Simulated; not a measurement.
# ε₂ of BP: PBE, LDA and r²SCAN compared

BP in the cubic space group F4̄3m, a = 4.538 Å. The same cell was run with PBE, LDA and r²SCAN on 10 × 10 × 10 k-points, from independent transitions between the bands. The plot shows ε₂.

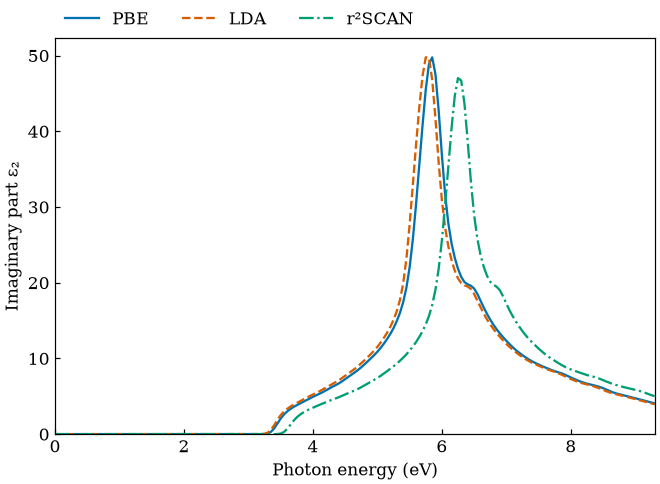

| functional | smallest vertical gap (eV) | ε∞ | one peak of ε₂ (eV) |
| --- | --- | --- | --- |
| PBE | 3.40 | 9.49 | 5.8 |
| LDA | 3.38 | 9.64 | 5.8 |
| r²SCAN | 3.60 | 8.81 | 6.3 |

r²SCAN opens the widest vertical gap, 3.60 eV, 0.22 eV more than LDA, and has the lowest ε∞. Small bumps can be left over from the k-mesh. The attraction between electron and hole is left out; it would move strength to lower energies. Local fields are left out. With PBE the smallest gap of all, 1.27 eV on the mesh, is indirect; the weak absorption that sets in there needs phonons and is missing here. All of these functionals as a rule give too small a gap.

Values given without a source come from calculations.

Wall times of the underlying runs (SCF and optical response, BP, 2 atoms, k-mesh 8×8×8, dense mesh 10×10×10), all on 4 threads of Intel Xeon 6975P-C (Granite Rapids), shared host:

| level | cutoff | wall time |
| --- | --- | --- |
| PBE | 420 eV | 1.6 s |
| LDA | 420 eV | 1.7 s |
| r2SCAN | 500 eV | 2.4 s |
